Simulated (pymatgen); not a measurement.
# X-ray and neutron powder patterns of FeSi₂

Linzhiite (FeSi₂) (space group P4/mmm, No. 123), a = 2.684 Å and c = 5.128 Å. The two patterns below are simulations from the same structure, for Mo Kα radiation (0.7107 Å) and neutrons of 2.52 Å (without magnetic scattering). The axis Q = 4π sin θ/λ doesn’t depend on the wavelength, so lines of the same planes stand at the same place.

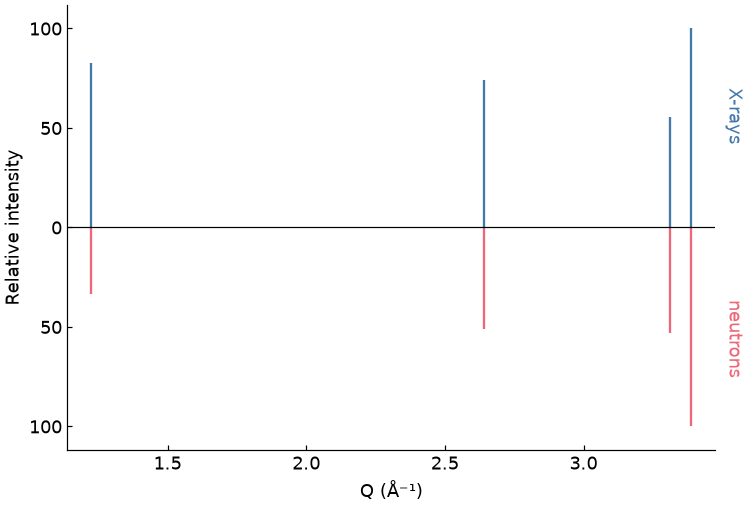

(102), at d = 1.854 Å, is the strongest line with both in the range shown. (001) goes from 82 % with X-rays to 34 % with neutrons. X-rays scatter from electrons, so Fe with 26 of them outweighs Si with 14, and the atoms' scattering falls off towards high Q. Neutrons scatter from nuclei, without such a fall-off, and with scattering lengths that have nothing to do with the number of electrons: 9.4 fm for Fe and 4.1 fm for Si. The X-ray pattern was computed with B factors of 0.8 to 1.1 Å², the neutron pattern with the atoms at rest. Both patterns are scaled to their strongest line in the range shown; lines under about 0.5 % are missing.

Run times and hardware (pymatgen, FeSi2), all on 1 thread of Arm Neoverse V2, shared host:

| run | wall time |
| --- | --- |
| X-ray powder pattern | 1.4 s |
| neutron powder pattern | 1.3 s |
